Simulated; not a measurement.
# MgVCl2O: what the settings do to the optical spectrum, part 2 of 2

How far do the settings move the optical read-outs of MgVCl2O?

DFT, PBE+U, plane-wave PAW, default files, scalar-relativistic, independent-particle optical response without local fields.

So far. Step 4 (Functional r2SCAN): The static polarisability goes from 1.16 to 1.00 Å, the least direct gap goes from 2.66 to 3.76 eV, the onset goes from 4.53 to 5.53 eV and the strongest peak goes from 8.82 to 9.65 eV, at 1.9 times the base run's time. Step 6 (Functional PBEsol): The static polarisability goes from 1.16 to 1.19 Å, the least direct gap goes from 2.66 to 2.45 eV, the onset goes from 4.53 to 5.02 eV and the strongest peak goes from 8.82 to 8.75 eV, at about the same cost.

### Step 7. Coarser mesh, 4×6×1

The spectrum is a sum over the zone, so the mesh is the first thing to converge.

This step: DFT, PBE+U, plane-wave PAW, default files, scalar-relativistic, independent-particle optical response without local fields.

Contents of input.yaml:

```yaml
crystal:
  lattice:
    - [4.3070520118, 0.0, 0.0]
    - [0.0, 3.9216763561, 0.0]
    - [0.0, 0.0, 30.3770163883]
  atoms:
    - { symbol: V, position: [0.4994709881, 0.0, 0.316950042], spin: 2.0 }
    - { symbol: Cl, position: [0.4993469884, 0.5, 0.3709096889] }
    - { symbol: Cl, position: [0.4996107974, 0.5, 0.2627728217] }
    - { symbol: Mg, position: [-0.0006144992, 0.5, 0.3165195687] }
    - { symbol: O, position: [-0.0004537846, 0.0, 0.3167452747] }
  periodic: [true, true, false]
magnetization:
  spin_polarized: true
kpoints:
  mp_grid: { grid: [6, 7, 1] }
scf:
  occupations: { method: gaussian, width: 0.02 }
hamiltonian:
  xc: pbe
  pseudopotentials: { kind: paw }
  hubbard: [{ species: V, l: d, u_eff: 3.25 }]
output:
  optics:
    e_range: [0, 15]
    de: 0.05
    sigma: 0.1
    nscf_kmesh: { grid: [4, 6, 1] }
    bands: { spectra_wanted_up_to: 15 }
```

The run is started by

```sh
$ dft run input.yaml --threads 4 --pin off --max-ram 8192MiB --backend cpu --events-out ev --progress --plain --runs-dir out
```

Numbers of over 12 decimals in the logs are rounded to 6 here.

The log of the run:

```text
[...]
Crystal: 5 atoms, lattice volume = 513.094 Å³
Basis set: ecut = 420 eV, 10055 PW (Γ)
Bands: 28, of which v1, the nominal top of the filled ones, is band 22 counted from 1 (21 counted from 0)
[...]
k-points: 16 of 42 (time reversal used)
[...]
SCF 1 converged in 19 iterations: F = -7566.898487 eV  dr2 = 5.81e-12
[...]
SCF converged after 19 iterations
Magnetization: 3.0000 μB (23.0000 up, 20.0000 down)
[...]
Free energy (F): -7566.898487 eV
[...]
Fermi energy:    -3.843909 eV
[...]
(head of the table of spectra)
# eps_inf(xx yy zz) = 1.480350 1.491461 1.436047
# eps_inf_bands = all
# eps_inf_summed_bands(xx yy zz) = 1.467903 1.478710 1.422389
# eps_inf_completed(xx yy zz) = 1.480350 1.491461 1.436047
# k_sum = mesh_cells
# eps2_relative_error = 0.0007
# eps_inf_relative_error = 0.0050
# f_sum_n_eff(xx yy zz) = 22.869297 22.828979 22.251546 of n_electrons = 43.000000
# f_sum_n_eff_momentum_only(xx yy zz) = 24.147167 24.173439 23.615959
# n_bands = 111
# n_bands_set_by = photon_energy
# valid_up_to_ev = 21.147623
# evaluated_top_ev = 99.200000
# all_electron_strengths = true
# band_completion = completed
# lanczos_steps = 7
# wanted_up_to_ev = 15.000000
# change_inside_cells = 0.0006 (estimated)
```

Wall time 75 s (4 threads of Intel Xeon Platinum 8488C (Sapphire Rapids), shared host); peak memory 2.6 GiB.

Numbers from this step:

* absolute magnetization: 3.123 μB
* site moments: 2.243, -0.003004, -0.003212, 0.002161, 0.03224 μB
* static polarisability along x: 1.161 Å
* onset (0.5 % absorbance, or the direct gap if higher): 4.529 eV
* strongest absorbance peak: 8.821 eV
* peak absorbance: 12.74 %
* least direct gap on the mesh: 2.676 eV
* spectra valid up to: 21.15 eV
* program's estimate of the k-sum error in Im epsilon: 0.07 %
* electrons in the f-sum: 22.87

The absorbance of the free sheet, E ∥ x has structure finer than the step of the table below, so its rows give means over 1 eV, whole bins alone (the curve runs from 0 to 15 eV). Peaks (eV: height): base run 7.0: 10.1, 8.8: 12.7, 9.8: 10.1, 11.3: 12.6, 13.7: 11.4; coarser mesh, 4×6×1 7.0: 10.1, 8.8: 12.7, 9.8: 10.1, 11.3: 12.6, 13.7: 11.4.

The runs together, line E ∥ x. Absorbance of the free sheet, E ∥ x against photon energy; means over each step:

| photon energy (eV) | base run (%) | coarser mesh, 4×6×1 (%) |
| --- | --- | --- |
| 2 | 2.1e-5 | 2.1e-5 |
| 3 | 0.0149 | 0.0149 |
| 4 | 0.0685 | 0.0685 |
| 5 | 1.01 | 1.01 |
| 6 | 5.10 | 5.10 |
| 7 | 7.61 | 7.62 |
| 8 | 6.34 | 6.34 |
| 9 | 10.6 | 10.6 |
| 10 | 9.01 | 9.02 |
| 11 | 10.5 | 10.5 |
| 12 | 9.32 | 9.32 |
| 13 | 9.99 | 9.99 |
| 14 | 9.96 | 9.96 |

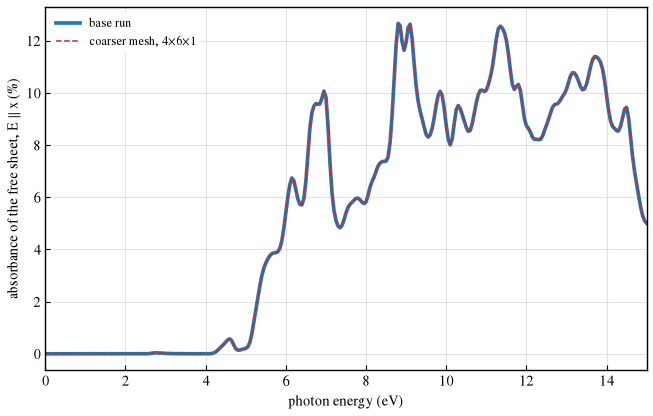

Absorbance of the free sheet, E ∥ x against photon energy.

The static polarisability stays at 1.16 Å, the least direct gap goes from 2.66 to 2.68 eV, the onset stays at 4.53 eV and the strongest peak stays at 8.82 eV, in 34 % of the base run's time.

### Step 8. Biaxial strain, x -4.0 %, y -4.0 %

Deforming the cell changes overlaps and with them gaps and oscillator strengths.

input.yaml: that of step 7 with these lines changed.

```diff
@@ -2,4 +2,4 @@
   lattice:
-    - [4.3070520118, 0.0, 0.0]
-    - [0.0, 3.9216763561, 0.0]
+    - [4.1347699313, 0.0, 0.0]
+    - [0.0, 3.7648093019, 0.0]
     - [0.0, 0.0, 30.3770163883]
@@ -15,3 +15,3 @@
 kpoints:
-  mp_grid: { grid: [6, 7, 1] }
+  mp_grid: { grid: [7, 7, 1] }
 scf:
@@ -27,3 +27,3 @@
     sigma: 0.1
-    nscf_kmesh: { grid: [4, 6, 1] }
+    nscf_kmesh: { grid: [10, 10, 1] }
     bands: { spectra_wanted_up_to: 15 }
```

The log of the run:

```text
[...]
Crystal: 5 atoms, lattice volume = 472.867 Å³
Basis set: ecut = 420 eV, 9281 PW (Γ)
Bands: 28, of which v1, the nominal top of the filled ones, is band 22 counted from 1 (21 counted from 0)
[...]
k-points: 16 of 49 (time reversal used)
[...]
SCF 1 converged in 18 iterations: F = -7566.676393 eV  dr2 = 8.47e-12
[...]
SCF converged after 18 iterations
Magnetization: 3.0000 μB (23.0000 up, 20.0000 down)
[...]
Free energy (F): -7566.676393 eV
[...]
Fermi energy:    -3.528265 eV
[...]
(head of the table of spectra)
# eps_inf(xx yy zz) = 1.487818 1.505083 1.458367
# eps_inf_bands = all
# eps_inf_summed_bands(xx yy zz) = 1.474767 1.491498 1.444260
# eps_inf_completed(xx yy zz) = 1.487818 1.505083 1.458367
# k_sum = mesh_cells
# eps2_relative_error = 0.0007
# eps_inf_relative_error = 0.0046
# f_sum_n_eff(xx yy zz) = 23.011757 22.859737 22.392516 of n_electrons = 43.000000
# f_sum_n_eff_momentum_only(xx yy zz) = 24.194913 24.163878 23.762312
# n_bands = 108
# n_bands_set_by = photon_energy
# valid_up_to_ev = 21.206045
# evaluated_top_ev = 99.300000
# all_electron_strengths = true
# band_completion = completed
# lanczos_steps = 7
# wanted_up_to_ev = 15.000000
# change_inside_cells = 0.0003 (estimated)
```

The job ended after 2.8 min (4 threads; peak memory 3.4 GiB; 9.3 min of CPU time).

This step gave:

- absolute magnetization: 3.110 μB
- site moments: 2.148, 0.002606, 0.002313, 0.003090, 0.04540 μB
- static polarisability along x: 1.179 Å
- onset (0.5 % absorbance, or the direct gap if higher): 5.343 eV
- strongest absorbance peak: 12.01 eV
- peak absorbance: 13.35 %
- least direct gap on the mesh: 2.558 eV
- bands summed: 108
- spectra valid up to: 21.21 eV
- electrons in the f-sum: 23.01

The atoms keep their fractional positions in the strained cell; they aren't relaxed.

The absorbance of the free sheet, E ∥ x has structure finer than the step of the table below, so its rows give means over 1 eV, whole bins alone (the curve runs from 0 to 15 eV). Peaks (eV: height): base run 7.0: 10.1, 8.8: 12.7, 9.8: 10.1, 11.3: 12.6, 13.7: 11.4; biaxial strain, x -4.0 %, y -4.0 % 7.2: 10.7, 9.1: 12.5, 9.8: 12.9, 12.0: 13.3, 14.2: 12.6, 14.9: 11.1.

The runs together, line E ∥ x. Table of absorbance of the free sheet, E ∥ x by photon energy; means over each step:

| photon energy (eV) | base run (%) | biaxial strain, x -4.0 %, y -4.0 % (%) |
| --- | --- | --- |
| 2 | 2.1e-5 | 4.1e-4 |
| 3 | 0.0149 | 0.0118 |
| 4 | 0.0685 | 0.0117 |
| 5 | 1.01 | 0.323 |
| 6 | 5.10 | 3.65 |
| 7 | 7.61 | 9.01 |
| 8 | 6.34 | 6.11 |
| 9 | 10.6 | 9.77 |
| 10 | 9.01 | 10.7 |
| 11 | 10.5 | 10.6 |
| 12 | 9.32 | 11.7 |
| 13 | 9.99 | 10.7 |
| 14 | 9.96 | 11.5 |

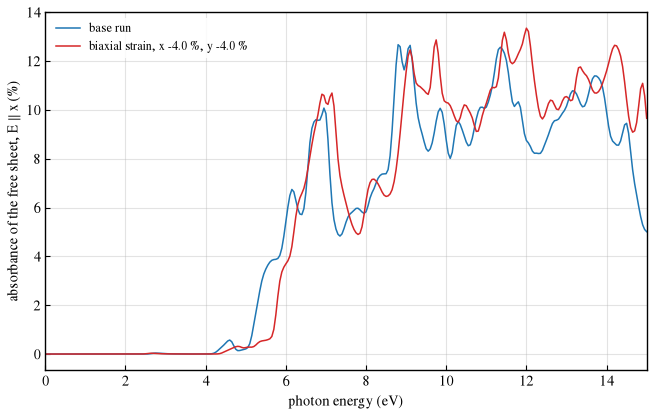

Absorbance of the free sheet, E ∥ x, plotted against photon energy.

The static polarisability goes from 1.16 to 1.18 Å, the least direct gap goes from 2.66 to 2.56 eV, the onset goes from 4.53 to 5.34 eV and the strongest peak, at 8.82 eV before, now lies at 12.0 eV (another peak of like height takes the lead), in 76 % of the base run's time.

### Step 9. Cost and result

Missteps, static runs and runs along another axis are left out of this table.

Times are for 4 threads of Intel Xeon Platinum 8488C (Sapphire Rapids), shared host. The runs compared:

| no. | run | least direct gap on the mesh (eV) | static polarisability along x (Å) | strongest absorbance peak (eV) | onset (0.5 % absorbance, or the direct gap if higher) (eV) | time | memory (GiB) |
| --- | --- | --- | --- | --- | --- | --- | --- |
| 1 | spectrum | 2.661 | 1.161 | 8.821 | 4.530 | 3.7 min | 3.6 |
| 2 | functional r2SCAN | 3.764 | 1.001 | 9.654 | 5.534 | 7 min | 5.1 |
| 3 | functional PBEsol | 2.451 | 1.190 | 8.754 | 5.025 | 3.7 min | 3.6 |
| 4 | coarser mesh, 4×6×1 | 2.676 | 1.161 | 8.821 | 4.529 | 75 s | 2.6 |
| 5 | biaxial strain, x -4.0 %, y -4.0 % | 2.558 | 1.179 | 12.01 | 5.343 | 2.8 min | 3.4 |

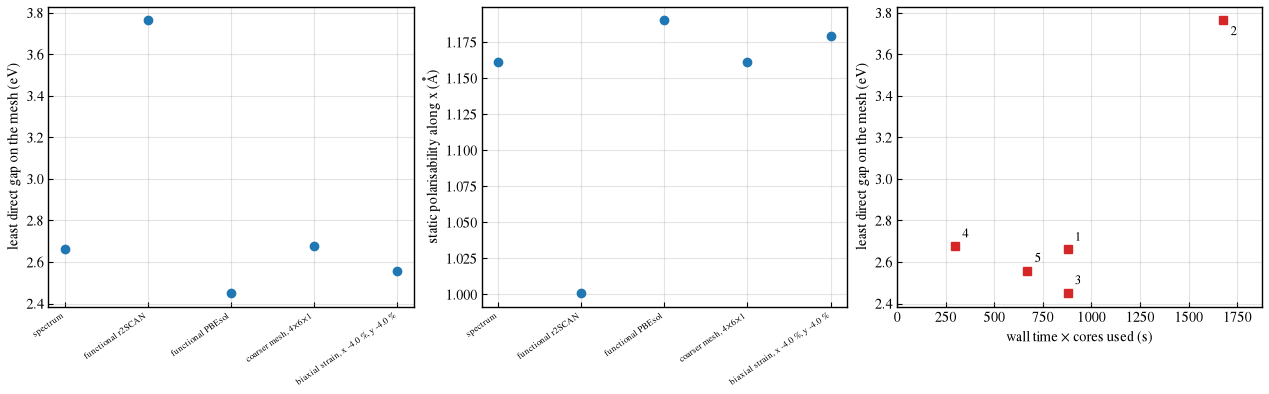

The series as plots; the last panel sets the first result against cost, with the runs numbered as in the table.

### Step 10. Summary of results

* static polarisability along x: 1.16 Å
* onset (0.5 % absorbance, or the direct gap if higher): 4.53 eV
* strongest absorbance peak: 8.82 eV
* peak absorbance: 12.7 %

**Reading.** The static polarisability, missteps apart, moves most in “functional r2SCAN” (-14 %), “functional PBEsol” (+2 %) and “biaxial strain, x -4.0 %, y -4.0 %” (+2 %). It changes by under 1 % in “coarser mesh, 4×6×1”. The absorbance passes 0.5 % only at 4.53 eV, 1.87 eV above the least direct gap: the lowest transitions are weak or forbidden for this polarisation, or few states take part. Across the runs of step 9 the least direct gap on the mesh runs from 2.45 eV (functional PBEsol) to 3.76 eV (functional r2SCAN), while the wall time spans a factor of 5.6. Excitons and phonon-assisted transitions are missing, and so are local fields. In the base run ε includes the program's bounded estimate of what the bands above those summed add. The magnetic state comes from one start and need not be the lowest. In the base run the cell is 30.4 Å high, and the in-plane polarisability is (ε − 1) times that height over 4π; a run in another cell uses its own height.

[Logs are printed without paths, hosts, clocks, repeated set-up lines and the standing remarks that a program may print on its own settings, such as how far it seeks lower states.]

[Hosts, paths, dates, database ids (printed as entryN), source tags and the programs' standing remarks are cut or masked in the printed files.]
